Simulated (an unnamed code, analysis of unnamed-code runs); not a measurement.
**Migration in CsCaF3 (Pm-3m): V_F hop (3.2 Å), charge +1**

Wanted: path and barrier of a jump of F in CsCaF3 (Pm-3m) at charge +1. The case: V_F hop (3.2 Å), in a cell of 60 host atoms with 1 F taken out.

Main program and level: unnamed code; plane-wave PAW DFT, PBEsol; nudged elastic band between two relaxed defect structures at fixed charge in a uniform background.

## Step 1: Set-up

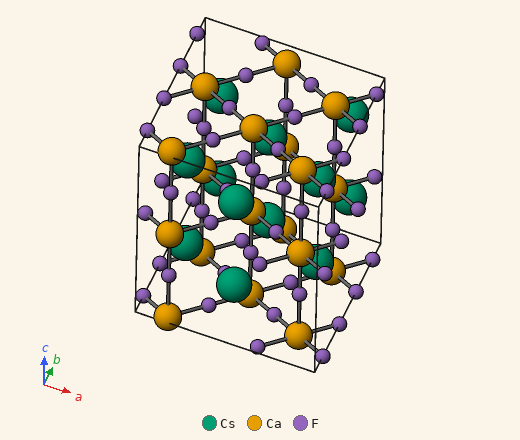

Start, viewed slightly off an axis; caesium teal, calcium orange, fluorine purple. Some periodic images of atoms are drawn too.

The cell holds 59 atoms: 12 Cs, 12 Ca and 35 F. Cell: a = 10.048 Å, b = 12.710 Å, c = 8.987 Å, α = 90.0°, β = 90.0°, γ = 108.4°. It derives from CsCaF3 (space group Pm-3m). Nearest the centre at fractional (0.667, 0.542, 0.250): Ca6 at 1.59 Å, F38 at 1.59 Å, F30 at 2.75 Å, F15 at 2.75 Å, Cs33 at 2.75 Å, Cs47 at 2.75 Å, F11 at 3.55 Å, Ca35 at 3.55 Å. The cell carries charge +1.

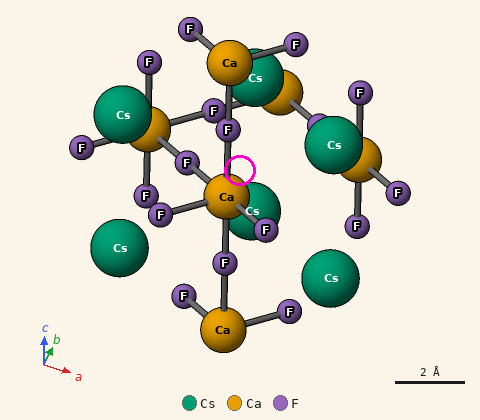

The atoms within 5 Å of the centre. A ring marks the middle of the ideal hop wherever no atom is near it.

The cell's shortest repeat is 9.0 Å.

## Step 2: Relaxation of the start point, charge +1

The ends come first: from an unrelaxed start the top is counted from too high an energy, and the barrier comes out too low. Small random displacements break the symmetry of the ideal sites, so that the defect can distort if it gains by it. The charge of +1 is set by the electron count, and a uniform background keeps the cell neutral.

qp1.start/input.yaml reads:

```yaml
crystal:
  lattice:
    - [8.98746481, 4.4937324, 0.0]
    - [-8.98746481, 8.98746481, 0.0]
    - [0.0, 0.0, 8.98746481]
  atoms:
    - { symbol: Cs, position: [0.0, 0.0, 0.0] }
    - { symbol: Cs, position: [0.33333333, 0.33333333, 0.0] }
    - { symbol: Cs, position: [0.66666667, 0.16666667, 0.0] }
    - { symbol: Ca, position: [0.0, 0.25, 0.25] }
    - { symbol: Ca, position: [0.33333333, 0.08333333, 0.25] }
    - { symbol: Ca, position: [0.66666667, 0.41666667, 0.25] }
    - { symbol: F, position: [0.16666667, 0.16666667, 0.25] }
    - { symbol: F, position: [0.5, 0.0, 0.25] }
    - { symbol: F, position: [0.83333333, 0.33333333, 0.25] }
    - { symbol: F, position: [0.16666667, 0.41666667, 0.25] }
    - { symbol: F, position: [0.5, 0.25, 0.25] }
    - { symbol: F, position: [0.83333333, 0.08333333, 0.25] }
    - { symbol: F, position: [0.0, 0.25, 0.0] }
    - { symbol: F, position: [0.33333333, 0.08333333, 0.0] }
    - { symbol: F, position: [0.66666667, 0.41666667, 0.0] }
    - { symbol: Cs, position: [0.0, 0.0, 0.5] }
    - { symbol: Cs, position: [0.33333333, 0.33333333, 0.5] }
    - { symbol: Cs, position: [0.66666667, 0.16666667, 0.5] }
    - { symbol: Ca, position: [0.0, 0.25, 0.75] }
    - { symbol: Ca, position: [0.33333333, 0.08333333, 0.75] }
    - { symbol: Ca, position: [0.66666667, 0.41666667, 0.75] }
    - { symbol: F, position: [0.16666667, 0.16666667, 0.75] }
    - { symbol: F, position: [0.5, 0.0, 0.75] }
    - { symbol: F, position: [0.83333333, 0.33333333, 0.75] }
    - { symbol: F, position: [0.16666667, 0.41666667, 0.75] }
    - { symbol: F, position: [0.5, 0.25, 0.75] }
    - { symbol: F, position: [0.83333333, 0.08333333, 0.75] }
    - { symbol: F, position: [0.0, 0.25, 0.5] }
    - { symbol: F, position: [0.33333333, 0.08333333, 0.5] }
    - { symbol: F, position: [0.66666667, 0.41666667, 0.5] }
    - { symbol: Cs, position: [0.0, 0.5, 0.0] }
    - { symbol: Cs, position: [0.33333333, 0.83333333, 0.0] }
    - { symbol: Cs, position: [0.66666667, 0.66666667, 0.0] }
    - { symbol: Ca, position: [0.0, 0.75, 0.25] }
    - { symbol: Ca, position: [0.33333333, 0.58333333, 0.25] }
    - { symbol: Ca, position: [0.66666667, 0.91666667, 0.25] }
    - { symbol: F, position: [0.16666667, 0.66666667, 0.25] }
    - { symbol: F, position: [0.5, 0.5, 0.25] }
    - { symbol: F, position: [0.83333333, 0.83333333, 0.25] }
    - { symbol: F, position: [0.16666667, 0.91666667, 0.25] }
    - { symbol: F, position: [0.5, 0.75, 0.25] }
    - { symbol: F, position: [0.0, 0.75, 0.0] }
    - { symbol: F, position: [0.33333333, 0.58333333, 0.0] }
    - { symbol: F, position: [0.66666667, 0.91666667, 0.0] }
    - { symbol: Cs, position: [0.0, 0.5, 0.5] }
    - { symbol: Cs, position: [0.33333333, 0.83333333, 0.5] }
    - { symbol: Cs, position: [0.66666667, 0.66666667, 0.5] }
    - { symbol: Ca, position: [0.0, 0.75, 0.75] }
    - { symbol: Ca, position: [0.33333333, 0.58333333, 0.75] }
    - { symbol: Ca, position: [0.66666667, 0.91666667, 0.75] }
    - { symbol: F, position: [0.16666667, 0.66666667, 0.75] }
    - { symbol: F, position: [0.5, 0.5, 0.75] }
    - { symbol: F, position: [0.83333333, 0.83333333, 0.75] }
    - { symbol: F, position: [0.16666667, 0.91666667, 0.75] }
    - { symbol: F, position: [0.5, 0.75, 0.75] }
    - { symbol: F, position: [0.83333333, 0.58333333, 0.75] }
    - { symbol: F, position: [0.0, 0.75, 0.5] }
    - { symbol: F, position: [0.33333333, 0.58333333, 0.5] }
    - { symbol: F, position: [0.66666667, 0.91666667, 0.5] }
total_charge: 1
basis:
  ecutwfc: 420
  xc_grid: 2
hamiltonian:
  xc: pbesol
kpoints:
  mp_grid: { grid: [1, 1, 1], shift: [0.25, 0.25, 0.25] }
scf:
  occupations: { method: fixed }
  max_iter: 100
output:
  forces: true
relax:
  f_tol: 0.02
  max_steps: 70
  random_displacement: { amplitude: 0.03, seed: 1039 }
```

Started as:

```
$ dft run input.yaml --threads 32 --pin off --max-ram 84787MiB --backend cuda --events-out ev --progress --plain --runs-dir out --max-vram 78GiB
```

The log of the run:

```text
[...]
Engine: dft, aarch64-unknown-linux-gnu
[...]
Pseudopotential: Cs, paw, valence charge 9, recommended cutoff 420 eV (normal), Cs.paw
Pseudopotential: Ca, paw, valence charge 10, recommended cutoff 420 eV (normal), Ca.paw
Pseudopotential: F, paw, valence charge 7, recommended cutoff 420 eV (normal), F.paw
Functional definition: PBEsol
[...]
Crystal: 59 atoms, lattice volume = 1088.937 Å³
Basis set: ecut = 420 eV, 21293 PW (Γ), exchange–correlation on 144×180×128 points (8 copies of the dense FFT grid, shifted against one another)
Bands: 295, of which v1, the nominal top of the filled ones, is band 236 counted from 1 (235 counted from 0)
[...]
k-points: 1
[...]
SCF iter   2: F=—  HF=-116681.953597 eV  |F-HF|=—  |Δ(HF+E_count)|=   1.49e-1  Δρ=2.17e-3  dr2=2.13e-1  ethr=1.54e-4  ⟨swp⟩=3.0  Hψ=505  notcnv=0  defer=57
[...]
SCF 1 converged in 7 iterations: F = -116681.929224 eV  dr2 = 7.39e-6
[...]
relax step   1: F+E_penalty+E_count = -116681.92922411 eV  Δ(F+E_penalty+E_count) = +0.000e0 eV  max|allowed force component| = 1.839e0 eV/Å  Δτ_max = 0.0000 Å  (7 SCF iters, dr2 threshold 1.00e-5 eV, [...]
[...]
SCF iter   1: F=—  HF=-116683.476911 eV  |F-HF|=—  |Δ(HF+E_count)|=         —  Δρ=1.21e-2  dr2=2.57e0  ethr=5.35e-4  ⟨swp⟩=2.0  Hψ=1199  notcnv=0  defer=57
[...]
SCF iter   2: F=—  HF=-116682.717710 eV  |F-HF|=—  |Δ(HF+E_count)|=   7.59e-1  Δρ=4.97e-3  dr2=4.24e-1  ethr=5.35e-4  ⟨swp⟩=4.0  Hψ=422  notcnv=0  defer=57
[...]
SCF 5 converged in 6 iterations: F = -116682.709106 eV  dr2 = 6.31e-8
relax step   5: F+E_penalty+E_count = -116682.70910601 eV  Δ(F+E_penalty+E_count) = -1.318e-3 eV  max|allowed force component| = 8.003e-3 eV/Å  Δτ_max = 0.0179 Å  (6 SCF iters, accepted)
SCF converged after 6 iterations
[...]
```

Wall time 3 s (1 × NVIDIA GB200 with 32 threads of Arm Neoverse V2, shared host); peak memory 1.4 GiB; 12 s of CPU time.

Relaxation path:

```tsv
step	energy less that of the first step (eV)	largest force component (eV/Å)
1	0.0000	1.8391
2	-0.6507	0.2727
3	-0.7640	0.1759
4	-0.7786	0.0375
5	-0.7799	0.0080
```

The atoms that moved most (Å, from the sites as typed, ahead of the random displacement, the mean shift of all atoms taken out):

```tsv
atom	dx	dy	dz	length
F37	-0.045	-0.163	0.000	0.169
F38	0.045	0.163	0.000	0.169
F9	-0.057	0.159	0.000	0.169
F39	0.057	-0.158	0.000	0.168
Ca6	-0.006	-0.161	0.000	0.161
Ca34	0.006	0.161	0.000	0.161
F57	0.004	-0.137	-0.047	0.145
F42	0.004	-0.137	0.047	0.145
```

Neighbours of F38 at the end:

```tsv
atom	distance (Å)
Ca6	2.219
Ca35	2.298
F15	3.109
F30	3.110
Cs33	3.123
Cs47	3.124
F41	3.148
F43	3.213
F58	3.213
F10	3.268
```

Numbers from this step:

| Item | Value |
| --- | --- |
| free energy | -116682.7091 eV |
| r.m.s. move of the farther half of the atoms | 0.02076 Å |
| largest move from the ideal geometry of this structure, a common shift of the far atoms taken out | 0.1777 Å |

The relaxation gained 0.780 eV and ended with a largest force component of 0.008 eV/Å.

## Step 3: Relaxation of the end point, charge +1

The end point is relaxed in the same cell and settings, so that the two energies compare. Atoms more than 3.2 Å from the middle of the hop start where the first relaxation left them, the nearer ones on or close to their ideal places, with small random displacements.

qp1.end/input.yaml reads:

```yaml
crystal:
  lattice:
    - [8.98746481, 4.4937324, 0.0]
    - [-8.98746481, 8.98746481, 0.0]
    - [0.0, 0.0, 8.98746481]
  atoms:
    - { symbol: Cs, position: [-0.0002327, 0.00284831, -0.00308062] }
    - { symbol: Cs, position: [0.32926546, 0.33165518, -0.00362189] }
[... 3 atom lines left out ...]
    - { symbol: Ca, position: [0.66666667, 0.41666667, 0.25] }
[... 2 atom lines left out ...]
    - { symbol: F, position: [0.8406456, 0.34683366, 0.2500058] }
[... 1 atom line left out ...]
    - { symbol: F, position: [0.49707156, 0.24727639, 0.25002077] }
[... 3 atom lines left out ...]
    - { symbol: F, position: [0.66666667, 0.41666667, 0.0] }
[... 14 atom lines left out ...]
    - { symbol: F, position: [0.66666667, 0.41666667, 0.5] }
[... 2 atom lines left out ...]
    - { symbol: Cs, position: [0.66666667, 0.66666667, 0.0] }
    - { symbol: Ca, position: [0.01215808, 0.76129354, 0.25002141] }
    - { symbol: Ca, position: [0.33308776, 0.58292197, 0.25000271] }
[... 2 atom lines left out ...]
    - { symbol: F, position: [0.833333, 0.583333, 0.25] }
    - { symbol: F, position: [0.82560301, 0.81909913, 0.25000867] }
[... 1 atom line left out ...]
    - { symbol: F, position: [0.49357152, 0.75172235, 0.25003619] }
[... 5 atom lines left out ...]
    - { symbol: Cs, position: [0.66666667, 0.66666667, 0.5] }
[... 11 atom lines left out ...]
    - { symbol: F, position: [0.66766704, 0.91610382, 0.50000694] }
total_charge: 1
basis:
  ecutwfc: 420
  xc_grid: 2
hamiltonian:
  xc: pbesol
kpoints:
  mp_grid: { grid: [1, 1, 1], shift: [0.25, 0.25, 0.25] }
scf:
  occupations: { method: fixed }
  max_iter: 100
output:
  forces: true
relax:
  f_tol: 0.02
  max_steps: 70
  random_displacement: { amplitude: 0.01, seed: 1039 }
```

The log of the run:

```text
[...]
Crystal: 59 atoms, lattice volume = 1088.937 Å³
Basis set: ecut = 420 eV, 21293 PW (Γ), exchange–correlation on 144×180×128 points (8 copies of the dense FFT grid, shifted against one another)
Bands: 295, of which v1, the nominal top of the filled ones, is band 236 counted from 1 (235 counted from 0)
[...]
k-points: 1
[...]
SCF iter   2: F=—  HF=-116681.781577 eV  |F-HF|=—  |Δ(HF+E_count)|=   1.33e-1  Δρ=2.04e-3  dr2=1.83e-1  ethr=1.38e-4  ⟨swp⟩=3.0  Hψ=424  notcnv=0  defer=57
[...]
SCF 1 converged in 7 iterations: F = -116681.764927 eV  dr2 = 5.87e-6
[...]
relax step   1: F+E_penalty+E_count = -116681.76492748 eV  Δ(F+E_penalty+E_count) = +0.000e0 eV  max|allowed force component| = 1.918e0 eV/Å  Δτ_max = 0.0000 Å  (7 SCF iters, dr2 threshold 1.00e-5 eV, [...]
[...]
SCF 5 converged in 6 iterations: F = -116682.728383 eV  dr2 = 5.46e-8
[...]
relax step   5: F+E_penalty+E_count = -116682.72838327 eV  Δ(F+E_penalty+E_count) = -1.830e-3 eV  max|allowed force component| = 7.487e-3 eV/Å  Δτ_max = 0.0187 Å  (6 SCF iters, accepted)
SCF converged after 6 iterations
[...]
```

The job ended after 3.3 s (1 × NVIDIA GB200 with 32 threads; peak memory 1.5 GiB; 11 s of CPU time).

The steps of the relaxation:

```tsv
step	energy less that of the first step (eV)	largest force component (eV/Å)
1	0.0000	1.9182
2	-0.8056	0.5300
3	-0.9556	0.1057
4	-0.9616	0.0497
5	-0.9635	0.0075
```

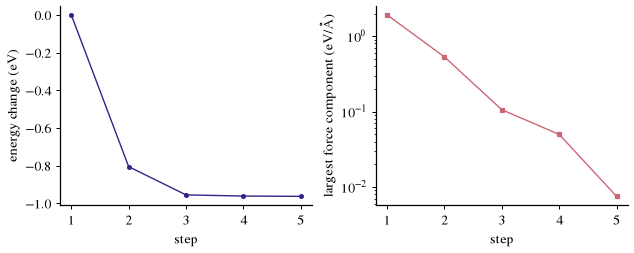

Energy and largest force along the relaxation.

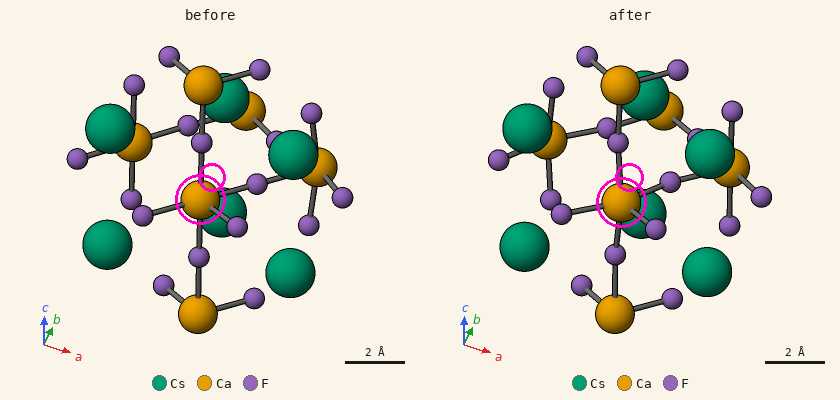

Before and after: the atoms that start within 5 Å of the centre. Ca6, which moves most, is ringed if it is among them. A ring with no atom in it marks the middle of the ideal hop.

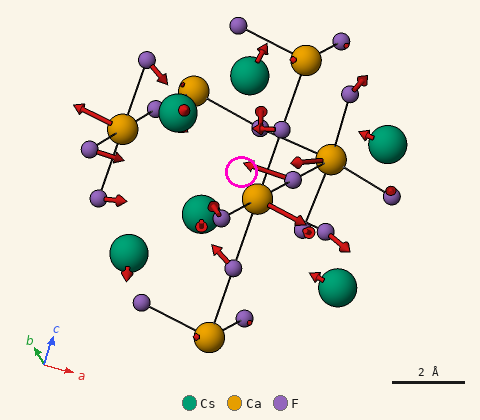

Displacements in the relaxation from the typed sites near the centre, exaggerated; the longest in the cell stands for 0.21 Å. A ring marks the middle of the ideal hop wherever no atom is near it.

The atoms that moved most (Å, from the sites as typed, ahead of the random displacement):

```tsv
atom	dx	dy	dz	length
Ca6	0.206	-0.004	0.000	0.206
F38	-0.190	-0.074	0.000	0.204
Ca35	-0.201	-0.009	0.000	0.201
Ca34	-0.071	-0.183	0.000	0.196
F39	-0.087	0.175	0.000	0.196
F41	0.175	-0.053	0.000	0.183
F9	0.140	-0.060	0.000	0.152
F10	0.122	0.053	0.000	0.133
```

Neighbours of F38 at the end:

```tsv
atom	distance (Å)
Ca6	2.212
Ca34	2.298
F30	3.097
F15	3.097
Cs47	3.113
Cs33	3.113
F39	3.129
F57	3.214
F42	3.214
F37	3.231
F9	3.268
```

This step gave:

```yaml
free_energy: -116682.7284 eV
r_m_s_move_of_the_farther_half_of_the_atoms: 0.02492 Å
largest_move_from_the_ideal_geometry_of_this_structure_a_common_shift_of_the_far_atoms_taken_out: 0.2115 Å
```

The relaxation gained 0.963 eV and ended with a largest force component of 0.0075 eV/Å. The end lies 0.019 eV below the start.

[end of part 1 of 3]

[Logs are printed without paths, hosts, clocks, repeated set-up lines and the standing remarks that a program may print on its own settings, such as how far it seeks lower states.]

[Hosts, paths, dates, database ids (printed as entryN), source tags and the programs' standing remarks are cut or masked in the printed files.]
